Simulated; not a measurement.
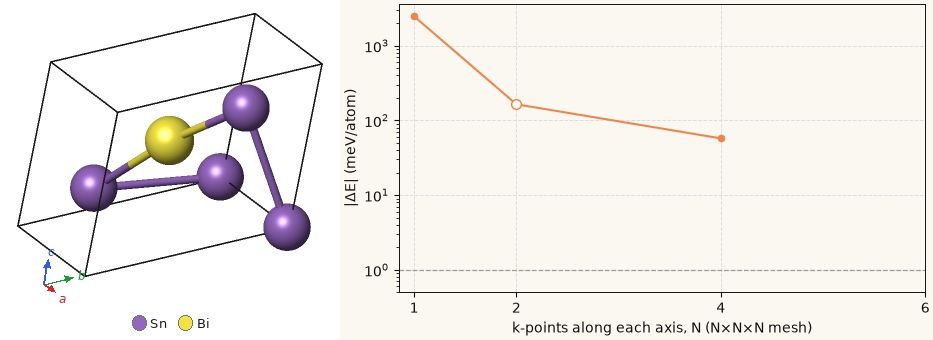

Beside the plot: the structure.

Convergence test: the k-point mesh is varied and all else is held.
The run: Sn₃Bi (P1, 4 atoms in the cell), by DFT r2SCAN, scalar-relativistic, plane waves, PAW; cutoff 500 eV, Gaussian smearing of 0.1 eV.
ΔE is the free energy less its value at the densest setting, 6×6×6.
Dashed lines or grey bands mark the tolerance: 1 meV/atom.
On logarithmic panels, open markers lie below the reference value and filled ones above.
The atoms sit off their equilibrium sites.

What is enough for the free energy to 1 meV/atom?

The free energy at the last setting but one, 4×4×4, is still more than 1 meV/atom from the densest setting's value, so the scan doesn't show it converged. It is off by 2500 meV/atom at 1×1×1, 160 meV/atom at 2×2×2 and 57 meV/atom at 4×4×4 (on both sides of it). The system is metallic at this level, and the Fermi surface makes the k-point sum converge slowly and unevenly.

Run times: 4 timed runs behind this (r2SCAN single point; inputs of 4 atoms) needed 20 s to 2.7 min of wall time each, on one thread of Intel Xeon at 2.5 GHz (Skylake/Cascade Lake). The hosts were shared with other jobs. The program was a development build.
